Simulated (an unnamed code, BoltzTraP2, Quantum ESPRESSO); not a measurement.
**Quantum ESPRESSO and the unnamed code on the carriers of Cs2Se**

Wanted: the same band-edge quantities of Cs2Se from two programs at one cell.

Calculated with Quantum ESPRESSO 7.5 and the unnamed code; DFT LDA, scalar-relativistic, plane waves, PseudoDojo norm-conserving pseudopotentials.

## (1) Starting point

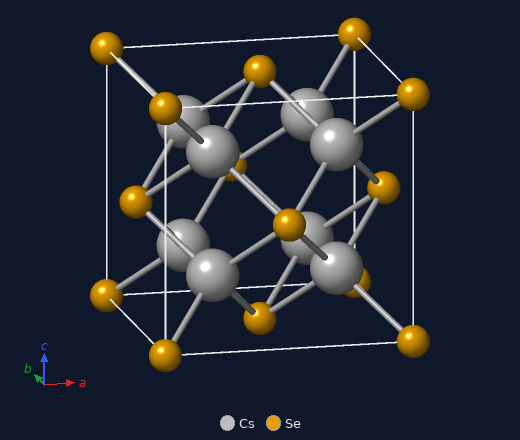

Start, viewed slightly off an axis; caesium light grey, selenium orange. This picture shows the conventional cell, with its axes. Some periodic images of atoms are drawn too.

## (2) Ground state, Quantum ESPRESSO

The self-consistent density of the unstrained cell, on which its band runs build.

scf.in reads:

```
&CONTROL
  calculation = 'scf'
  prefix      = 'x'
  outdir      = './tmp'
  pseudo_dir  = './pseudo'
  tprnfor     = .true.
  tstress     = .true.
/
&SYSTEM
  ibrav       = 0
  nat         = 3
  ntyp        = 2
  ecutwfc     = 86.0
  occupations = 'fixed'
  nbnd        = 19
/
&ELECTRONS
  conv_thr         = 1.0d-12
  mixing_beta      = 0.7
  electron_maxstep = 100
/
ATOMIC_SPECIES
 Cs    132.9055  Cs.upf
 Se     78.9710  Se.upf
CELL_PARAMETERS angstrom
     2.871588622    1.657912464    4.689284584
    -2.871588622    1.657912464    4.689284584
     0.000000000   -3.315824928    4.689284584
ATOMIC_POSITIONS crystal
 Cs     0.750000000   0.750000000   0.750000000
 Cs     0.250000000   0.250000000   0.250000000
 Se     0.000000000   0.000000000   0.000000000
K_POINTS automatic
 6 6 6 0 0 0
```

Run with:

```console
> OMP_NUM_THREADS=1 mpirun -n 4 pw.x -nk 4 -in scf.in > scf.out
```

Output:

```text
Program PWSCF v.7.5

     This program is part of the open-source Quantum ESPRESSO suite
     for quantum simulation of materials; please cite
         "P. Giannozzi et al., J. Phys.:Condens. Matter 21 395502 (2009);
         "P. Giannozzi et al., J. Phys.:Condens. Matter 29 465901 (2017);
         "P. Giannozzi et al., J. Chem. Phys. 152 154105 (2020);
     in publications or presentations arising from this work. More details at

     Message from routine setup:
     using ibrav=0 with symmetry is DISCOURAGED, use correct ibrav instead

     G-vector sticks info
     --------------------
     sticks:   dense  smooth     PW     G-vecs:    dense   smooth      PW
     Sum        2791    2791    793                97541    97541   14553

     Using Slab Decomposition

     bravais-lattice index     =            0
     lattice parameter (alat)  =      10.8530  a.u.
     unit-cell volume          =     903.9372 (a.u.)^3
     number of atoms/cell      =            3
     number of atomic types    =            2
     number of electrons       =        34.00
     number of Kohn-Sham states=           19
     kinetic-energy cutoff     =      86.0000  Ry
     charge density cutoff     =     344.0000  Ry
     scf convergence threshold =      1.0E-12
     mixing beta               =       0.7000
     number of iterations used =            8  plain     mixing
     Exchange-correlation= SLA  PW   NOGX NOGC
                           (   1   4   0   0   0   0   0)

     celldm(1)=  10.853032  celldm(2)=   0.000000  celldm(3)=   0.000000
     celldm(4)=   0.000000  celldm(5)=   0.000000  celldm(6)=   0.000000

     crystal axes: (cart. coord. in units of alat)
               a(1) = (   0.500000   0.288675   0.816497 )
               a(2) = (  -0.500000   0.288675   0.816497 )
               a(3) = (   0.000000  -0.577350   0.816497 )

     reciprocal axes: (cart. coord. in units 2 pi/alat)
               b(1) = (  1.000000  0.577350  0.408248 )
               b(2) = ( -1.000000  0.577350  0.408248 )
               b(3) = (  0.000000 -1.154701  0.408248 )

     PseudoPot. # 1 for Cs read from file:
     ./pseudo/Cs.upf
     Pseudo is Norm-conserving + core correction, Zval =  9.0
     Using radial grid of 2328 points,  8 beta functions with:
                l(1) =   0
                l(2) =   0
                l(3) =   1
                l(4) =   1
                l(5) =   2
                l(6) =   2
                l(7) =   3
                l(8) =   3

     PseudoPot. # 2 for Se read from file:
     ./pseudo/Se.upf
     Pseudo is Norm-conserving + core correction, Zval = 16.0
     Using radial grid of 1198 points,  6 beta functions with:
                l(1) =   0
                l(2) =   0
                l(3) =   1
                l(4) =   1
                l(5) =   2
                l(6) =   2

     atomic species   valence    mass     pseudopotential
     Cs                9.00   132.90550     Cs( 1.00)
     Se               16.00    78.97100     Se( 1.00)

     12 Sym. Ops., with inversion, found

   Cartesian axes

     site n.     atom                  positions (alat units)
         1        Cs     tau(   1) = (   0.0000000  -0.0000000   1.8371173  )
         2        Cs     tau(   2) = (   0.0000000   0.0000000   0.6123724  )
         3        Se     tau(   3) = (   0.0000000   0.0000000   0.0000000  )

     number of k points=    32
                       cart. coord. in units 2pi/alat
        k(    1) = (   0.0000000   0.0000000   0.0000000), wk =   0.0092593
        k(    2) = (   0.0000000  -0.1924501   0.0680414), wk =   0.0555556
        k(    3) = (   0.0000000  -0.3849002   0.1360828), wk =   0.0555556
        k(    4) = (   0.0000000   0.5773503  -0.2041241), wk =   0.0277778
        k(    5) = (  -0.1666667  -0.0962250   0.1360828), wk =   0.0555556
        k(    6) = (  -0.1666667  -0.2886751   0.2041241), wk =   0.1111111
        k(    7) = (  -0.1666667   0.6735753  -0.1360828), wk =   0.1111111
        k(    8) = (  -0.1666667   0.4811252  -0.0680414), wk =   0.1111111
        k(    9) = (  -0.1666667   0.2886751   0.0000000), wk =   0.0555556
        k(   10) = (  -0.3333333  -0.1924501   0.2721655), wk =   0.0555556
        k(   11) = (  -0.3333333   0.7698004  -0.0680414), wk =   0.1111111
        k(   12) = (  -0.3333333   0.5773503  -0.0000000), wk =   0.0555556
        k(   13) = (   0.5000000   0.2886751  -0.4082483), wk =   0.0277778
        k(   14) = (   0.0000000  -0.0000000   0.2041241), wk =   0.0185185
        k(   15) = (   0.0000000  -0.1924501   0.2721655), wk =   0.0555556
        k(   16) = (   0.0000000   0.7698004  -0.0680414), wk =   0.0555556
[...]
k(   25) = (   0.6666667  -0.0000000  -0.2041241), wk =   0.0555556
        k(   26) = (   0.5000000   0.2886751  -0.2041241), wk =   0.0555556
        k(   27) = (   0.0000000  -0.0000000   0.4082483), wk =   0.0185185
        k(   28) = (   0.0000000   0.9622504   0.0680414), wk =   0.0555556
        k(   29) = (   0.0000000   0.7698004   0.1360828), wk =   0.0555556
        k(   30) = (   0.8333333   0.4811252  -0.2721655), wk =   0.0555556
        k(   31) = (   0.8333333   0.2886751  -0.2041241), wk =   0.0555556
        k(   32) = (   0.0000000   0.0000000  -0.6123724), wk =   0.0092593

     Dense  grid:    97541 G-vectors     FFT dimensions: (  72,  72,  72)

     Initial potential from superposition of free atoms

     starting charge      33.9381, renormalised to      34.0000
     Starting wfcs are   19 randomized atomic wfcs

     per-process dynamical memory:    99.6 Mb

     Self-consistent Calculation

     iteration #  1     ecut=    86.00 Ry     beta= 0.70
     Davidson diagonalization with overlap
     ethr =  1.00E-02,  avg # of iterations =  6.4

     Threshold (ethr) on eigenvalues was too large:
     Diagonalizing with lowered threshold

     Davidson diagonalization with overlap
     ethr =  8.48E-04,  avg # of iterations =  2.2

     total energy              =    -336.25379093 Ry
     estimated scf accuracy    <       0.27411330 Ry

     iteration #  2     ecut=    86.00 Ry     beta= 0.70
     Davidson diagonalization with overlap
     ethr =  8.06E-04,  avg # of iterations =  4.0

     total energy              =    -336.31772021 Ry
     estimated scf accuracy    <       0.22074809 Ry

     iteration #  3     ecut=    86.00 Ry     beta= 0.70
     Davidson diagonalization with overlap
     ethr =  6.49E-04,  avg # of iterations =  2.6

     total energy              =    -336.36736667 Ry
     estimated scf accuracy    <       0.00180259 Ry

     iteration #  4     ecut=    86.00 Ry     beta= 0.70
[...]
estimated scf accuracy    <       0.00000151 Ry

     iteration #  8     ecut=    86.00 Ry     beta= 0.70
     Davidson diagonalization with overlap
     ethr =  4.44E-09,  avg # of iterations =  4.8

     total energy              =    -336.36819034 Ry
     estimated scf accuracy    <       0.00000030 Ry

     iteration #  9     ecut=    86.00 Ry     beta= 0.70
     Davidson diagonalization with overlap
     ethr =  8.70E-10,  avg # of iterations =  3.2

     total energy              =    -336.36819036 Ry
     estimated scf accuracy    <       0.00000007 Ry

     iteration # 10     ecut=    86.00 Ry     beta= 0.70
     Davidson diagonalization with overlap
     ethr =  2.12E-10,  avg # of iterations =  3.6

     total energy              =    -336.36819037 Ry
     estimated scf accuracy    <          8.9E-09 Ry

     iteration # 11     ecut=    86.00 Ry     beta= 0.70
     Davidson diagonalization with overlap
     ethr =  2.60E-11,  avg # of iterations =  4.3

     total energy              =    -336.36819037 Ry
     estimated scf accuracy    <          1.2E-09 Ry

     iteration # 12     ecut=    86.00 Ry     beta= 0.70
     Davidson diagonalization with overlap
     ethr =  3.51E-12,  avg # of iterations =  4.1

     total energy              =    -336.36819038 Ry
     estimated scf accuracy    <          3.5E-12 Ry

     iteration # 13     ecut=    86.00 Ry     beta= 0.70
     Davidson diagonalization with overlap
     ethr =  1.00E-13,  avg # of iterations =  5.1

     End of self-consistent calculation

          k = 0.0000 0.0000 0.0000 ( 12051 PWs)   bands (ev):

   -40.5493 -40.5493 -40.5493 -40.5468 -40.5468 -16.6455 -16.3888  -5.5788
    -3.6594  -3.6594  -3.6594  -2.9975  -2.9975  -2.9975   3.9820   3.9820
     3.9820   6.4565   7.9297

          k = 0.0000-0.1925 0.0680 ( 12149 PWs)   bands (ev):

   -40.5493 -40.5493 -40.5493 -40.5468 -40.5468 -16.6274 -16.4052  -5.6464
    -3.6434  -3.6272  -3.6272  -3.0554  -3.0554  -2.9554   3.9918   4.0760
     4.0760   6.9994   8.1424

          k = 0.0000-0.3849 0.1361 ( 12167 PWs)   bands (ev):

   -40.5493 -40.5493 -40.5493 -40.5468 -40.5468 -16.5787 -16.4505  -5.7790
    -3.5446  -3.5319  -3.5319  -3.2014  -3.2014  -2.9527   4.1801   4.2806
     4.2806   7.8604   8.6741

          k = 0.0000 0.5774-0.2041 ( 12212 PWs)   bands (ev):

   -40.5493 -40.5493 -40.5493 -40.5468 -40.5468 -16.5142 -16.5133  -5.8434
    -3.4549  -3.4046  -3.4046  -3.3537  -3.3537  -2.9988   4.3445   4.3929
     4.3929   8.0155   9.4188

          k =-0.1667-0.0962 0.1361 ( 12147 PWs)   bands (ev):

   -40.5493 -40.5493 -40.5493 -40.5468 -40.5468 -16.6227 -16.4090  -5.6714
    -3.7165  -3.7165  -3.4549  -3.1265  -2.9640  -2.9640   3.8516   4.1769
     4.1769   7.1714   8.1582

          k =-0.1667-0.2887 0.2041 ( 12165 PWs)   bands (ev):

   -40.5493 -40.5493 -40.5493 -40.5468 -40.5468 -16.5882 -16.4403  -5.7877
    -3.7217  -3.7157  -3.2848  -3.2450  -2.9944  -2.9420   3.9280   4.3599
     4.3744   7.8475   8.2512

          k =-0.1667 0.6736-0.1361 ( 12171 PWs)   bands (ev):

   -40.5493 -40.5493 -40.5493 -40.5468 -40.5468 -16.5343 -16.4917  -5.8775
    -3.6867  -3.6310  -3.3557  -3.1224  -3.0850  -3.0132   4.2229   4.4449
     4.4742   7.6743   9.0842

          k =-0.1667 0.4811-0.0680 ( 12156 PWs)   bands (ev):

   -40.5493 -40.5493 -40.5493 -40.5468 -40.5468 -16.5504 -16.4764  -5.8537
    -3.7338  -3.4568  -3.3842  -3.2985  -3.1108  -2.9259   4.2715   4.3592
     4.3993   7.6773   8.7730

          k =-0.1667 0.2887 0.0000 ( 12148 PWs)   bands (ev):

[...]
4.2959   7.6112   8.2316

          k =-0.3333-0.1925 0.2722 ( 12174 PWs)   bands (ev):

[...]
4.5551   7.5910   8.6837

          k =-0.3333 0.7698-0.0680 ( 12182 PWs)   bands (ev):

[...]
4.6437   7.3469   8.8330

          k =-0.3333 0.5774-0.0000 ( 12158 PWs)   bands (ev):

[...]
4.5411   7.3648   8.8197

          k = 0.5000 0.2887-0.4082 ( 12214 PWs)   bands (ev):

[...]
4.7321   7.1564   8.5541

          k = 0.0000-0.0000 0.2041 ( 12149 PWs)   bands (ev):

[...]
4.0760   6.9994   8.1424

          k = 0.0000-0.1925 0.2722 ( 12148 PWs)   bands (ev):

[...]
4.2959   7.6112   8.2316

          k = 0.0000 0.7698-0.0680 ( 12156 PWs)   bands (ev):

[...]
4.3993   7.6773   8.7730

          k = 0.0000 0.5774-0.0000 ( 12171 PWs)   bands (ev):

[...]
k = 0.0000 0.3849 0.0680 ( 12165 PWs)   bands (ev):

[...]
k =-0.1667-0.0962 0.3402 ( 12165 PWs)   bands (ev):

[...]
k =-0.1667 0.8660 0.0000 ( 12169 PWs)   bands (ev):

[...]
k =-0.1667 0.6736 0.0680 ( 12200 PWs)   bands (ev):

[...]
k =-0.1667 0.4811 0.1361 ( 12169 PWs)   bands (ev):

[...]
k = 0.6667 0.3849-0.3402 ( 12182 PWs)   bands (ev):

[...]
k = 0.6667 0.1925-0.2722 ( 12212 PWs)   bands (ev):

[...]
k = 0.6667-0.0000-0.2041 ( 12200 PWs)   bands (ev):

[...]
4.6038   7.4441   8.9476

          k = 0.5000 0.2887-0.2041 ( 12182 PWs)   bands (ev):

[...]
4.6437   7.3469   8.8328

          k = 0.0000-0.0000 0.4082 ( 12167 PWs)   bands (ev):

[...]
4.2806   7.8604   8.6741

          k = 0.0000 0.9623 0.0680 ( 12156 PWs)   bands (ev):

[...]
4.3993   7.6773   8.7730

          k = 0.0000 0.7698 0.1361 ( 12158 PWs)   bands (ev):

   -40.5493 -40.5493 -40.5493 -40.5468 -40.5468 -16.5120 -16.5117  -5.9351
    -3.8288  -3.6780  -3.2511  -3.1465  -3.0824  -2.8150   4.2460   4.4775
     4.5411   7.3648   8.8197

          k = 0.8333 0.4811-0.2722 ( 12171 PWs)   bands (ev):

   -40.5493 -40.5493 -40.5493 -40.5468 -40.5468 -16.5343 -16.4917  -5.8775
    -3.6867  -3.6310  -3.3557  -3.1224  -3.0850  -3.0132   4.2229   4.4449
     4.4742   7.6743   9.0842

          k = 0.8333 0.2887-0.2041 ( 12200 PWs)   bands (ev):

   -40.5493 -40.5493 -40.5493 -40.5468 -40.5468 -16.5120 -16.5118  -5.9349
    -3.8878  -3.4897  -3.4127  -3.2274  -2.8962  -2.8881   4.3239   4.3315
     4.6038   7.4441   8.9476

          k = 0.0000 0.0000-0.6124 ( 12212 PWs)   bands (ev):

   -40.5493 -40.5493 -40.5493 -40.5468 -40.5468 -16.5142 -16.5133  -5.8434
    -3.4549  -3.4046  -3.4046  -3.3537  -3.3537  -2.9988   4.3445   4.3929
     4.3929   8.0155   9.4196

     highest occupied, lowest unoccupied level (ev):     4.7321    6.4565

!    total energy              =    -336.36819038 Ry
     estimated scf accuracy    <          6.9E-14 Ry

     The total energy is the sum of the following terms:
     one-electron contribution =    -205.31034759 Ry
     hartree contribution      =     110.74017815 Ry
     xc contribution           =     -75.33723748 Ry
     ewald contribution        =    -166.46078345 Ry

     convergence has been achieved in  13 iterations

     Forces acting on atoms (cartesian axes, Ry/au):

     atom    1 type  1   force =    -0.00000000   -0.00000000    0.00000001
     atom    2 type  1   force =     0.00000000   -0.00000000   -0.00000001
     atom    3 type  2   force =    -0.00000000   -0.00000000    0.00000000

     Total force =     0.000000     Total SCF correction =     0.000000
     SCF correction compared to forces is large: reduce conv_thr to get better values

     Computing stress (Cartesian axis) and pressure

          total   stress  (Ry/bohr**3)                   (kbar)     P=       -0.00
  -0.00000001   0.00000000  -0.00000000           -0.00        0.00       -0.00
   0.00000000  -0.00000001  -0.00000000            0.00       -0.00       -0.00
  -0.00000000  -0.00000000  -0.00000001           -0.00       -0.00       -0.00

     Writing all to output data dir ./tmp/x.save/ :
     XML data file, charge density, pseudopotentials, collected wavefunctions

   JOB DONE.
```

Run time: 61 s. Hardware: 4 MPI ranks of Arm Neoverse V2, shared host; peak memory 0.18 GiB.

Numbers from this step:

* free energy: -4576.5224 eV
* energy per atom: -1525.5075 eV
* volume per atom: 44.65 Å³
* pressure: 0 GPa
* gap on the ground-state mesh: 1.724 eV

At this level the gap is 1.72 eV on the k-mesh of the self-consistent run, which can miss the band edges.

(Continued in part 2 of 4.)

[Launcher and loader lines and one remark on files are left out of these logs.]

[Logs are printed without paths, hosts, clocks, repeated set-up lines and the standing remarks that a program may print on its own settings, such as how far it seeks lower states.]

[Hosts, paths, dates, database ids (printed as entryN), source tags and the programs' standing remarks are cut or masked in the printed files.]
